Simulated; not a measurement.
# Formation energy of Se_N in Si₃N₄

Se on an N site (Se_N) in Si₃N₄ (P6₃/m), in a supercell of 126 atoms. The total energies were computed with PBEsol. Formation energies are given with chemical potentials of the pure elements. For N that is the N-rich limit. Other conditions shift all charge states alike, by an amount that depends on the compounds of Se too. The solid line is the lowest formation energy, dotted lines continue each charge state, and the slope is the charge.

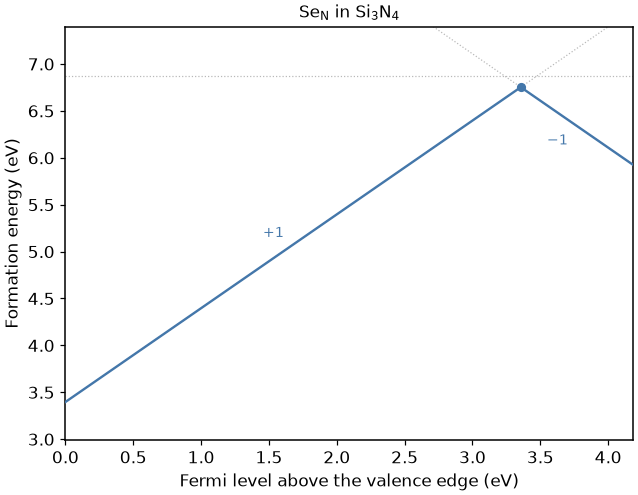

From the valence edge to the conduction edge the lowest charge state goes +1 → −1. The transition level is ε(+1/−1) = 3.36 eV, counted from the valence edge. 0 is never the lowest state: the defect goes from +1 straight to −1, which is called negative-U behaviour.

Charge states from +1 to −1 were run. The corrections for finite cell size reach 0.37 eV. The gap of 4.19 eV is that of PBEsol, which is as a rule too small; with a hybrid functional levels can move by an eV or more too. Se is taken from the pure element. If one of its compounds is more stable under these conditions, the defect costs more, by the same amount in every charge state.

Measured cost of this study's runs, whether or not they are used above, all on 4 threads of Arm Neoverse V1, shared host:

| run | level | formula | atoms | charge | k-mesh | cutoff | runs | wall time |
| --- | --- | --- | --- | --- | --- | --- | --- | --- |
| relaxation of atoms | PBEsol | Si54SeN71 | 126 | -1 | 1×1×1 | 420 eV | 1 | 10 min |
| relaxation of atoms | PBEsol, spin-polarised | Si54SeN71 | 126 | 0 | 1×1×1 | 420 eV | 1 | 14 min |
| relaxation of atoms | PBEsol | Si54SeN71 | 126 | +1 | 1×1×1 | 420 eV | 1 | 5.8 min |
| relaxation of atoms | PBEsol | Si3N4 | 42 | 0 | 1×1×3 | 420 eV | 1 | 12 s |
| SCF and bands | PBEsol | Si3N4 | 14 | 0 | 4×4×9 | 420 eV | 2 | 13 s each |
| SCF, from a saved state | PBEsol | Si54SeN71 | 126 | -1 | 2×2×2 | 420 eV | 1 | 4 min |
| SCF, from a saved state | PBEsol, spin-polarised | Si54SeN71 | 126 | 0 | 2×2×2 | 420 eV | 2 | 8.9 to 9.1 min each |
| SCF and fields at the nuclei, from a saved state | PBEsol, spin-polarised | Si54SeN71 | 126 | 0 | 2×2×2 | 420 eV | 1 | 8.4 min |
| SCF, from a saved state | PBEsol | Si54SeN71 | 126 | +1 | 2×2×2 | 420 eV | 1 | 3.8 min |
| SCF | PBEsol | Si3N4 | 42 | 0 | 2×2×6 | 420 eV | 1 | 19 s |
| place-levels (post-processing) | PBEsol | Si54SeN71 | 126 | 0 | – | – | 1 | 0.54 s |

Each time is that of one step. Some steps read the files of earlier runs, which need not all be listed here.
